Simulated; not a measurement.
# CH₆AlNOSi: a spread of methods and bases

How do the results and run time of CH₆AlNOSi respond when the settings are drawn wide?

Method: the settings change from run to run; program: unnamed code, Gaussian basis.

## Step 1: The molecule

The structure was relaxed beforehand with PBE0-D4 in a triple-zeta def2 set.

SMILES `[SiH3]O[CH]1[NH][AlH]1`, 11 atoms, charge 0, spin multiplicity 1.

Atoms are counted from 1 here; the program's logs count them from 0.

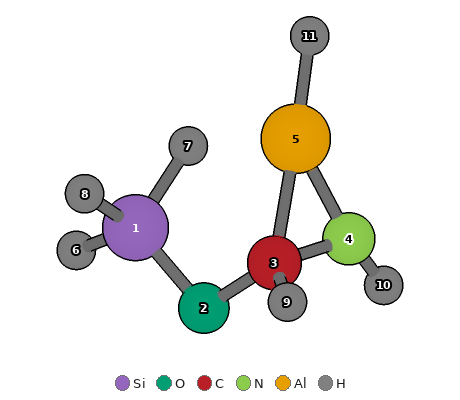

The geometry (silicon purple, oxygen teal, carbon red, nitrogen green, aluminium amber, hydrogen grey); atoms are numbered from 1 in the order of the file.

As a file:

```xyz
11

Si   -0.8618   -0.9363    0.9030
O     0.5435   -0.2451    1.3286
C     0.6533    0.8574    0.3649
N     1.4791    0.5397   -0.7669
Al   -0.1534    0.5636   -1.3908
H    -0.9425   -2.3303    1.4070
H    -0.9088   -1.0954   -0.6424
H    -2.0860   -0.1692    1.2328
H     0.8944    1.7557    0.9317
H     2.4474    0.2868   -0.6459
H    -0.9997    0.7162   -2.7014
```

## Step 2: B97M-V/def2-TZVP

Set apart from the defaults: high accuracy, the search for lower states set to off.

Contents of in.yaml:

```yaml
crystal:
  periodic: [false, false, false]
  atoms:
    - {symbol: Si, position_ang: [-0.861840, -0.936288, 0.903014]}
    - {symbol: O, position_ang: [0.543520, -0.245124, 1.328608]}
    - {symbol: C, position_ang: [0.653315, 0.857371, 0.364868]}
    - {symbol: N, position_ang: [1.479108, 0.539726, -0.766947]}
    - {symbol: Al, position_ang: [-0.153380, 0.563567, -1.390751]}
    - {symbol: H, position_ang: [-0.942493, -2.330310, 1.406998]}
    - {symbol: H, position_ang: [-0.908848, -1.095417, -0.642375]}
    - {symbol: H, position_ang: [-2.086032, -0.169228, 1.232847]}
    - {symbol: H, position_ang: [0.894445, 1.755687, 0.931727]}
    - {symbol: H, position_ang: [2.447389, 0.286833, -0.645948]}
    - {symbol: H, position_ang: [-0.999682, 0.716180, -2.701442]}
basis:
  gaussian: {orbitals: def2-TZVP}
hamiltonian: {xc: {name: B97M-V}}
accuracy: high
scf: {lower_state_search: off}
```

Command:

```console
$ dft run in.yaml --threads 4 --pin off --events-out ev --progress --plain --max-ram 10444MiB
```

Output:

```text
Functional definition: B97M-V
  name "B97M-V"
  cite "Mardirossian & Head-Gordon, J. Chem. Phys. 142, 074111 (2015) doi:10.1063/1.4907719"
  cite "Becke, J. Chem. Phys. 107, 8554 (1997) doi:10.1063/1.475007"
  cite "Vydrov & Van Voorhis, J. Chem. Phys. 133, 244103 (2010) doi:10.1063/1.3521275"
  # Of w^i u^j: cxij and so on, Table III.
  parameter cx00 = 1.000
  parameter cx01 = 1.308
  parameter cx02 = 1.901
  parameter cx10 = 0.416
  parameter cx11 = 3.070
  parameter css00 = 1.000
  parameter css02 = -1.855
  parameter css10 = -5.668
  parameter css32 = -20.497
  parameter css42 = -20.364
  parameter cos00 = 1.000
  parameter cos01 = 1.573
  parameter cos03 = -6.298
  parameter cos10 = 2.535
  parameter cos32 = -6.427
  parameter b = 6.0
  parameter c = 0.01
  gx(w, u) = cx00 + cx01*u + cx02*u^2 + (cx10 + cx11*u)*w
  gss(w, u) = css00 + css02*u^2 + css10*w + (css32*w^3 + css42*w^4)*u^2
  gos(w, u) = cos00 + cos01*u + cos03*u^3 + cos10*w + cos32*w^3*u^2
  exchange = spin_sum(e_x_unif_s*gx(b97_w, b97_u_x))
  correlation = spin_sum(e_c_pw_mod_same_spin*gss(b97_w, b97_u_same))
      + integral(e_c_pw_mod_opposite_spin*gos(b97_w_opposite, b97_u_opposite)) + vv10(b, c)
these checks for a lower state are left out or cut short: stability, starts, cluster_reference, orbital_swaps, neighbouring_geometries, increment
3788 factors; integrals over basis functions are off by at most 4.0e-9 eV
mean field evaluation 1: about -19130.9289 eV, gradient 7.7e1 eV
mean field evaluation 2: about -19005.6585 eV, gradient 2.1e2 eV
mean field evaluation 4: about -19143.4268 eV, gradient 1.3e1 eV
mean field evaluation 8: about -19143.8568 eV, gradient 5.5e-1 eV
mean field evaluation 16: about -19143.8568 eV, gradient 1.3e-4 eV
mean field -19143.85677943 eV, -703.5237604719 hartree, gradient 3.8e-8 eV, S^2 0.000000; 0 other end points of the search recorded, 0 dependent functions left out
reference -19143.85678656 eV, -703.5237607339 hartree; 27, 27 occupied and 176, 176 virtual orbitals, 3788 factors
Total energy: -19143.85678656 eV, -703.5237607339 hartree
Checks for a lower state left out: stability, starts, cluster_reference, orbital_swaps, neighbouring_geometries, increment
```

Wall time 12 s (4 threads of INTEL XEON PLATINUM 8581C at 2.10GHz, shared host); peak memory 0.99 GiB.

## Step 3: RPA/aug-pcseg-2

Options: high accuracy.

in.yaml: that of step 2 with these lines changed.

```diff
@@ -15,5 +15,5 @@
 basis:
-  gaussian: {orbitals: def2-TZVP}
-hamiltonian: {xc: {name: B97M-V}}
+  gaussian: {orbitals: aug-pcseg-2}
+hamiltonian: {xc: {name: HF}}
+correlation: {method: rpa}
 accuracy: high
-scf: {lower_state_search: off}
```

Launched as before.

Output:

```text
Functional definition: HF
  name "HF"
  cite "Fock, Z. Phys. 61, 126 (1930) doi:10.1007/BF01340294"
  parent pbe
  exchange = exact_x
  correlation = 0
5782 factors; integrals over basis functions are off by at most 3.4e-9 eV
mean field evaluation 1: about -19084.0676 eV, gradient 5.2e1 eV
mean field evaluation 2: about -19084.2737 eV, gradient 5.2e1 eV
mean field evaluation 4: about -19090.7401 eV, gradient 4.8e0 eV
mean field evaluation 8: about -19090.8456 eV, gradient 4.0e-1 eV
mean field evaluation 16: about -19090.8463 eV, gradient 1.1e-8 eV
mean field -19090.84631130 eV, -701.5756617000 hartree, gradient 4.8e-8 eV, S^2 0.000000; 0 other end points of the search recorded, 0 dependent functions left out
13 core orbitals not correlated: weight in the atoms' cores, before any rotation towards them, 1.000 or more for the frozen orbitals, at most 0.000 for the correlated occupied ones
reference -19090.84631130 eV, -701.5756617000 hartree; 14, 14 occupied and 349, 349 virtual orbitals, 5782 factors
Total energy: -19117.53758412 eV, -702.5565478840 hartree
```

It took 45 s on 4 threads of INTEL XEON PLATINUM 8581C at 2.10GHz, shared host; peak memory 5 GiB.

## Step 4: wB97X-V/def2-SVP

This run has multiplicity 3, atoms shaken by 0.03 Å, a point charge of 1.00 e beside it.

Contents of in.yaml:

```yaml
crystal:
  periodic: [false, false, false]
  atoms:
    - {symbol: Si, position_ang: [-0.824917, -0.919438, 0.882263]}
    - {symbol: O, position_ang: [0.519700, -0.205392, 1.339467]}
    - {symbol: C, position_ang: [0.712398, 0.896820, 0.355015]}
    - {symbol: N, position_ang: [1.452043, 0.519591, -0.755135]}
    - {symbol: Al, position_ang: [-0.137887, 0.537939, -1.373472]}
    - {symbol: H, position_ang: [-0.935928, -2.348409, 1.437565]}
    - {symbol: H, position_ang: [-0.878338, -1.085456, -0.671930]}
    - {symbol: H, position_ang: [-2.102504, -0.197481, 1.220313]}
    - {symbol: H, position_ang: [0.902867, 1.803158, 0.966828]}
    - {symbol: H, position_ang: [2.452909, 0.321588, -0.645491]}
    - {symbol: H, position_ang: [-1.005624, 0.681234, -2.701422]}
basis:
  gaussian: {orbitals: def2-SVP, point_charges: [{charge: 1.00, position_ang: [6.360, 0.434, -0.329]}]}
magnetization: {spin_polarized: true, initial_magnetization: 2}
hamiltonian: {xc: {name: wB97X-V}}
```

Launched as before.

Output:

```text
Functional definition: wB97X-V
  name "wB97X-V"
  cite "Mardirossian & Head-Gordon, Phys. Chem. Chem. Phys. 16, 9904 (2014) doi:10.1039/C3CP54374A"
  cite "Becke, J. Chem. Phys. 107, 8554 (1997) doi:10.1063/1.475007"
  cite "Vydrov & Van Voorhis, J. Chem. Phys. 133, 244103 (2010) doi:10.1063/1.3521275"
  parameter omega = 0.3/bohr
  parameter cx = 0.167
  parameter cx1 = 0.603
  parameter cx2 = 1.194
  parameter css0 = 0.556
  parameter css1 = -0.257
  parameter cos0 = 1.219
  parameter cos1 = -1.850
  parameter b = 6.0
  parameter c = 0.01
  exchange = spin_sum(e_x_unif_sr(omega)*poly(b97_u_x, 1 - cx, cx1, cx2)) + cx*exact_x_sr(omega) + exact_x_lr(omega)
  correlation = spin_sum(e_c_pw_same_spin*poly(b97_u_same, css0, css1))
      + integral(e_c_pw_opposite_spin*poly(b97_u_opposite, cos0, cos1)) + vv10(b, c)
1051 factors; integrals over basis functions are off by at most 1.2e-3 eV
338 factors; integrals over basis functions are off by at most 8.1e-6 eV
mean field evaluation 1: about -19122.6832 eV, gradient 3.6e1 eV
mean field evaluation 2: about -19122.2783 eV, gradient 3.9e1 eV
mean field evaluation 4: about -19128.2334 eV, gradient 2.5e0 eV
mean field evaluation 8: about -19128.6128 eV, gradient 9.5e-1 eV
mean field evaluation 16: about -19128.8984 eV, gradient 2.2e-1 eV
mean field evaluation 32: about -19128.9052 eV, gradient 3.7e-4 eV
mean field -19128.90520436 eV, -702.9743002226 hartree, gradient 3.0e-5 eV, S^2 2.003822; 2 other end points of the search recorded, 0 dependent functions left out
reference -19128.90520335 eV, -702.9743001855 hartree; 28, 26 occupied and 80, 82 virtual orbitals, 1051 factors
Total energy: -19128.90520335 eV, -702.9743001855 hartree
```

Run time: 8.5 s. Hardware: 4 threads of INTEL XEON PLATINUM 8581C at 2.10GHz, shared host.

⟨S²⟩ 2.004.

## Step 5: rPW86-PBE/aug-cc-pVDZ

Set apart from the defaults: atoms shaken by 0.08 Å, D4 dispersion, the search for lower states set to full.

Contents of in.yaml:

```yaml
crystal:
  periodic: [false, false, false]
  atoms:
    - {symbol: Si, position_ang: [-0.925997, -0.829954, 0.910847]}
    - {symbol: O, position_ang: [0.554502, -0.358970, 1.247357]}
    - {symbol: C, position_ang: [0.767592, 0.750827, 0.289498]}
    - {symbol: N, position_ang: [1.503253, 0.599617, -0.812215]}
    - {symbol: Al, position_ang: [-0.122667, 0.593794, -1.339654]}
    - {symbol: H, position_ang: [-0.986914, -2.259412, 1.419826]}
    - {symbol: H, position_ang: [-0.966784, -1.079206, -0.526554]}
    - {symbol: H, position_ang: [-2.014706, -0.078140, 1.255294]}
    - {symbol: H, position_ang: [0.722539, 1.786911, 0.936457]}
    - {symbol: H, position_ang: [2.404606, 0.235789, -0.655189]}
    - {symbol: H, position_ang: [-0.888845, 0.828231, -2.663518]}
basis:
  gaussian: {orbitals: aug-cc-pVDZ}
hamiltonian: {xc: {name: rPW86-PBE}, dispersion: d4}
scf: {lower_state_search: full}
output: {forces: true}
```

Same command.

Output:

```text
Functional definition: rPW86-PBE
  name "rPW86-PBE"
  cite "Murray, Lee & Langreth, J. Chem. Theory Comput. 5, 2754 (2009) doi:10.1021/ct900365q"
  cite "Perdew, Burke & Ernzerhof, Phys. Rev. Lett. 77, 3865 (1996) doi:10.1103/PhysRevLett.77.3865"
  parent pbe
  exchange = rpw86_x
  correlation = pbe_c
1670 factors; their error is unknown
mean field evaluation 1: about -19148.5170 eV, gradient 9.5e1 eV
mean field evaluation 2: about -18931.1346 eV, gradient 2.8e2 eV
mean field evaluation 4: about -19166.2324 eV, gradient 4.0e1 eV
mean field evaluation 8: about -19169.3631 eV, gradient 5.7e-1 eV
mean field evaluation 16: about -19169.2861 eV, gradient 1.5e-4 eV
mean field evaluation 32: about -19144.0834 eV, gradient 8.0e1 eV
mean field -19169.28605358 eV, -704.4582690605 hartree, gradient 2.6e-5 eV, S^2 0.000000; 0 other end points of the search recorded, 0 dependent functions left out
the calculation of the forces begins
reference -19169.28625959 eV, -704.4582766309 hartree; 27, 27 occupied and 150, 150 virtual orbitals, 1670 factors
Total energy: -19169.59585455 eV, -704.4696540360 hartree
Atom 0 at    -0.925997    -0.829954     0.910847 Å, force    -0.619356    -3.635036     0.146074 eV/Å
Atom 1 at     0.554502    -0.358970     1.247357 Å, force     3.777016     0.915720     0.948767 eV/Å
Atom 2 at     0.767592     0.750827     0.289498 Å, force    -3.212710     4.425114     5.650864 eV/Å
Atom 3 at     1.503253     0.599617    -0.812215 Å, force     3.230190    -0.714350    -1.636874 eV/Å
Atom 4 at    -0.122667     0.593794    -1.339654 Å, force    -2.914027    -0.075051    -2.451844 eV/Å
Atom 5 at    -0.986914    -2.259412     1.419826 Å, force    -0.331369     0.146834     0.146149 eV/Å
Atom 6 at    -0.966784    -1.079206    -0.526554 Å, force    -0.175144    -0.103675    -1.835513 eV/Å
Atom 7 at    -2.014706    -0.078140     1.255294 Å, force    -2.270824     1.757000     0.785670 eV/Å
Atom 8 at     0.722539     1.786911     0.936457 Å, force     0.793325    -2.155440    -1.084625 eV/Å
Atom 9 at     2.404606     0.235789    -0.655189 Å, force     1.935601    -0.545669    -0.339121 eV/Å
Atom 10 at    -0.888845     0.828231    -2.663518 Å, force    -0.212702    -0.015447    -0.329547 eV/Å
Dipole moment:    -0.212992     0.027612    -0.193051 e Å
```

Wall time 4.9 s (4 threads of INTEL XEON PLATINUM 8581C at 2.10GHz, shared host).

Largest force 7.864 eV/Å, dipole 1.39 D.

## Step 6: r2SCAN0/def2-TZVPP

Set apart from the defaults: finite nuclei, D3(BJ) with three-body dispersion.

Contents of in.yaml:

```yaml
crystal:
  periodic: [false, false, false]
  atoms:
    - {symbol: Si, position_ang: [-0.861840, -0.936288, 0.903014]}
    - {symbol: O, position_ang: [0.543520, -0.245124, 1.328608]}
    - {symbol: C, position_ang: [0.653315, 0.857371, 0.364868]}
    - {symbol: N, position_ang: [1.479108, 0.539726, -0.766947]}
    - {symbol: Al, position_ang: [-0.153380, 0.563567, -1.390751]}
    - {symbol: H, position_ang: [-0.942493, -2.330310, 1.406998]}
    - {symbol: H, position_ang: [-0.908848, -1.095417, -0.642375]}
    - {symbol: H, position_ang: [-2.086032, -0.169228, 1.232847]}
    - {symbol: H, position_ang: [0.894445, 1.755687, 0.931727]}
    - {symbol: H, position_ang: [2.447389, 0.286833, -0.645948]}
    - {symbol: H, position_ang: [-0.999682, 0.716180, -2.701442]}
basis:
  gaussian: {orbitals: def2-TZVPP, nuclear_model: gaussian}
hamiltonian: {xc: {name: r2SCAN0}, dispersion: d3bjatm}
output: {forces: true}
```

Launched as before.

Output:

```text
Functional definition: r2SCAN0
  name "r2SCAN0"
  cite "Bursch, Neugebauer, Ehlert & Grimme, J. Chem. Phys. 156, 134105 (2022) doi:10.1063/5.0086040"
  cite "Furness, Kaplan, Ning, Perdew & Sun, J. Phys. Chem. Lett. 11, 8208 (2020) doi:10.1021/acs.jpclett.0c02405"
  cite "Furness, Kaplan, Ning, Perdew & Sun, J. Phys. Chem. Lett. 11, 9248 (2020) doi:10.1021/acs.jpclett.0c03077"
  parent r2scan
  parameter a = 0.25
  parameter k0 = 0.174
  parameter k1 = 0.065
  parameter a1 = 4.9479
  exchange = (1 - a)*r2scan_x(k0 = k0, k1 = k1, a1 = a1) + a*exact_x
  correlation = r2scan_c
1431 factors; their error is unknown
mean field evaluation 1: about -19133.7141 eV, gradient 6.9e1 eV
mean field evaluation 2: about -19088.4293 eV, gradient 1.5e2 eV
mean field evaluation 4: about -19143.3877 eV, gradient 4.7e0 eV
mean field evaluation 8: about -19143.4421 eV, gradient 1.8e-1 eV
mean field evaluation 16: about -19143.4727 eV, gradient 6.7e-4 eV
mean field -19143.47267162 eV, -703.5096447702 hartree, gradient 2.5e-5 eV, S^2 0.000000; 0 other end points of the search recorded, 0 dependent functions left out
the calculation of the forces begins
reference -19143.47268356 eV, -703.5096452092 hartree; 27, 27 occupied and 234, 234 virtual orbitals, 1431 factors
Total energy: -19143.55688759 eV, -703.5127396500 hartree
Atom 0 at    -0.861840    -0.936288     0.903014 Å, force     0.173653     0.064830     0.082541 eV/Å
Atom 1 at     0.543520    -0.245124     1.328608 Å, force    -0.275009    -0.100841    -0.138640 eV/Å
Atom 2 at     0.653315     0.857371     0.364868 Å, force    -0.028235     0.106427    -0.019218 eV/Å
Atom 3 at     1.479108     0.539726    -0.766947 Å, force     0.021579    -0.051738    -0.009030 eV/Å
Atom 4 at    -0.153380     0.563567    -1.390751 Å, force     0.146364    -0.018279     0.061222 eV/Å
Atom 5 at    -0.942493    -2.330310     1.406998 Å, force    -0.001241     0.137970    -0.054552 eV/Å
Atom 6 at    -0.908848    -1.095417    -0.642375 Å, force     0.021610     0.049549     0.102828 eV/Å
Atom 7 at    -2.086032    -0.169228     1.232847 Å, force     0.118403    -0.080373    -0.029367 eV/Å
Atom 8 at     0.894445     1.755687     0.931727 Å, force    -0.016539    -0.167442    -0.087310 eV/Å
Atom 9 at     2.447389     0.286833    -0.645948 Å, force    -0.221161     0.062884    -0.003672 eV/Å
Atom 10 at    -0.999682     0.716180    -2.701442 Å, force     0.060575    -0.002987     0.095198 eV/Å
Dipole moment:    -0.206269    -0.064826    -0.196192 e Å
```

Wall time 4.5 s (4 threads of INTEL XEON PLATINUM 8581C at 2.10GHz, shared host); peak memory 0.83 GiB.

Largest force 0.324 eV/Å, dipole 1.40 D.

## Step 7: wB97X-V/6-31G*

Options: atoms shaken by 0.15 Å, finite nuclei, high accuracy.

Contents of in.yaml:

```yaml
crystal:
  periodic: [false, false, false]
  atoms:
    - {symbol: Si, position_ang: [-0.680957, -0.925720, 0.828572]}
    - {symbol: O, position_ang: [0.729668, -0.267272, 1.292056]}
    - {symbol: C, position_ang: [0.504457, 0.778539, 0.232995]}
    - {symbol: N, position_ang: [1.441496, 0.314049, -1.013630]}
    - {symbol: Al, position_ang: [-0.002841, 0.655374, -1.597286]}
    - {symbol: H, position_ang: [-0.892224, -2.266790, 1.092865]}
    - {symbol: H, position_ang: [-1.124800, -0.956700, -0.676890]}
    - {symbol: H, position_ang: [-2.194185, -0.152026, 1.376073]}
    - {symbol: H, position_ang: [1.013032, 1.737618, 1.041856]}
    - {symbol: H, position_ang: [2.555722, 0.317941, -0.663544]}
    - {symbol: H, position_ang: [-0.868417, 1.041165, -2.714008]}
basis:
  gaussian: {orbitals: "6-31G*", nuclear_model: gaussian}
hamiltonian: {xc: {name: wB97X-V}}
accuracy: high
```

Launched as before.

Output:

```text
Functional definition: wB97X-V
  name "wB97X-V"
  cite "Mardirossian & Head-Gordon, Phys. Chem. Chem. Phys. 16, 9904 (2014) doi:10.1039/C3CP54374A"
  cite "Becke, J. Chem. Phys. 107, 8554 (1997) doi:10.1063/1.475007"
  cite "Vydrov & Van Voorhis, J. Chem. Phys. 133, 244103 (2010) doi:10.1063/1.3521275"
  parameter omega = 0.3/bohr
  parameter cx = 0.167
  parameter cx1 = 0.603
  parameter cx2 = 1.194
  parameter css0 = 0.556
  parameter css1 = -0.257
  parameter cos0 = 1.219
  parameter cos1 = -1.850
  parameter b = 6.0
  parameter c = 0.01
  exchange = spin_sum(e_x_unif_sr(omega)*poly(b97_u_x, 1 - cx, cx1, cx2)) + cx*exact_x_sr(omega) + exact_x_lr(omega)
  correlation = spin_sum(e_c_pw_same_spin*poly(b97_u_same, css0, css1))
      + integral(e_c_pw_opposite_spin*poly(b97_u_opposite, cos0, cos1)) + vv10(b, c)
2237 factors; integrals over basis functions are off by at most 3.6e-9 eV
431 factors; integrals over basis functions are off by at most 2.3e-9 eV
mean field evaluation 1: about -19130.7777 eV, gradient 5.5e1 eV
mean field evaluation 2: about -19128.8667 eV, gradient 6.5e1 eV
mean field evaluation 4: about -19136.9624 eV, gradient 2.2e0 eV
mean field evaluation 8: about -19137.1013 eV, gradient 2.8e-1 eV
mean field evaluation 16: about -19137.1016 eV, gradient 1.1e-4 eV
mean field -19137.10158310 eV, -703.2755115857 hartree, gradient 1.9e-8 eV, S^2 0.000000; 0 other end points of the search recorded, 0 dependent functions left out
reference -19137.10158288 eV, -703.2755115774 hartree; 27, 27 occupied and 68, 68 virtual orbitals, 2237 factors
Total energy: -19137.10158288 eV, -703.2755115774 hartree
```

Wall time 13 s (4 threads of INTEL XEON PLATINUM 8581C at 2.10GHz, shared host); peak memory 0.67 GiB.

## Step 8: r2SCAN/6-31G

Set apart from the defaults: unrestricted orbitals, finite nuclei.

Contents of in.yaml:

```yaml
crystal:
  periodic: [false, false, false]
  atoms:
    - {symbol: Si, position_ang: [-0.861840, -0.936288, 0.903014]}
    - {symbol: O, position_ang: [0.543520, -0.245124, 1.328608]}
    - {symbol: C, position_ang: [0.653315, 0.857371, 0.364868]}
    - {symbol: N, position_ang: [1.479108, 0.539726, -0.766947]}
    - {symbol: Al, position_ang: [-0.153380, 0.563567, -1.390751]}
    - {symbol: H, position_ang: [-0.942493, -2.330310, 1.406998]}
    - {symbol: H, position_ang: [-0.908848, -1.095417, -0.642375]}
    - {symbol: H, position_ang: [-2.086032, -0.169228, 1.232847]}
    - {symbol: H, position_ang: [0.894445, 1.755687, 0.931727]}
    - {symbol: H, position_ang: [2.447389, 0.286833, -0.645948]}
    - {symbol: H, position_ang: [-0.999682, 0.716180, -2.701442]}
basis:
  gaussian: {orbitals: 6-31G, nuclear_model: gaussian}
magnetization: {spin_polarized: true, initial_magnetization: 0}
hamiltonian: {xc: {name: r2SCAN}}
output: {forces: true}
```

The command is unchanged.

Output:

```text
Functional definition: r2SCAN
  name "r2SCAN"
  cite "Furness, Kaplan, Ning, Perdew & Sun, J. Phys. Chem. Lett. 11, 8208 (2020) doi:10.1021/acs.jpclett.0c02405"
  cite "Furness, Kaplan, Ning, Perdew & Sun, J. Phys. Chem. Lett. 11, 9248 (2020) doi:10.1021/acs.jpclett.0c03077"
  parent r2scan
  parameter k0 = 0.174
  parameter k1 = 0.065
  parameter a1 = 4.9479
  exchange = r2scan_x(k0 = k0, k1 = k1, a1 = a1)
  correlation = r2scan_c
804 factors; integrals over basis functions are off by at most 2.1e-4 eV
mean field evaluation 1: about -19126.4969 eV, gradient 4.9e1 eV
mean field evaluation 2: about -19029.7494 eV, gradient 1.4e2 eV
mean field evaluation 4: about -19136.3583 eV, gradient 1.2e1 eV
mean field evaluation 8: about -19136.9843 eV, gradient 3.4e-1 eV
mean field evaluation 16: about -19136.9850 eV, gradient 1.8e-5 eV
mean field -19136.98500943 eV, -703.2712275824 hartree, gradient 1.8e-5 eV, S^2 0.000000; 0 other end points of the search recorded, 0 dependent functions left out
the calculation of the forces begins
reference -19136.98502746 eV, -703.2712282446 hartree; 27, 27 occupied and 38, 38 virtual orbitals, 804 factors
Total energy: -19136.98502746 eV, -703.2712282446 hartree
Atom 0 at    -0.861840    -0.936288     0.903014 Å, force    -3.001987    -2.138219    -0.142217 eV/Å
Atom 1 at     0.543520    -0.245124     1.328608 Å, force     2.654818     0.526589     1.432343 eV/Å
Atom 2 at     0.653315     0.857371     0.364868 Å, force     0.246655     1.690072     0.202274 eV/Å
Atom 3 at     1.479108     0.539726    -0.766947 Å, force     1.240131    -0.365046     0.073541 eV/Å
Atom 4 at    -0.153380     0.563567    -1.390751 Å, force    -0.871701     0.416193    -1.178612 eV/Å
Atom 5 at    -0.942493    -2.330310     1.406998 Å, force    -0.020048    -0.270961     0.126462 eV/Å
Atom 6 at    -0.908848    -1.095417    -0.642375 Å, force    -0.030145    -0.067369    -0.198694 eV/Å
Atom 7 at    -2.086032    -0.169228     1.232847 Å, force    -0.300814     0.183517     0.051258 eV/Å
Atom 8 at     0.894445     1.755687     0.931727 Å, force    -0.003209     0.031925    -0.010879 eV/Å
Atom 9 at     2.447389     0.286833    -0.645948 Å, force     0.205175     0.014452    -0.188390 eV/Å
Atom 10 at    -0.999682     0.716180    -2.701442 Å, force    -0.118873    -0.021152    -0.167086 eV/Å
Dipole moment:    -0.254383    -0.082407    -0.198686 e Å
```

Wall time 1.8 s (4 threads of INTEL XEON PLATINUM 8581C at 2.10GHz, shared host).

Largest force 3.688 eV/Å, dipole 1.60 D, ⟨S²⟩ 0.000.

(Part 1 of 2 ends here.)

Hardware used for the timed runs behind this: 4 threads of Intel Xeon Platinum 8581C. The machines were shared with other jobs. The program was a development build.
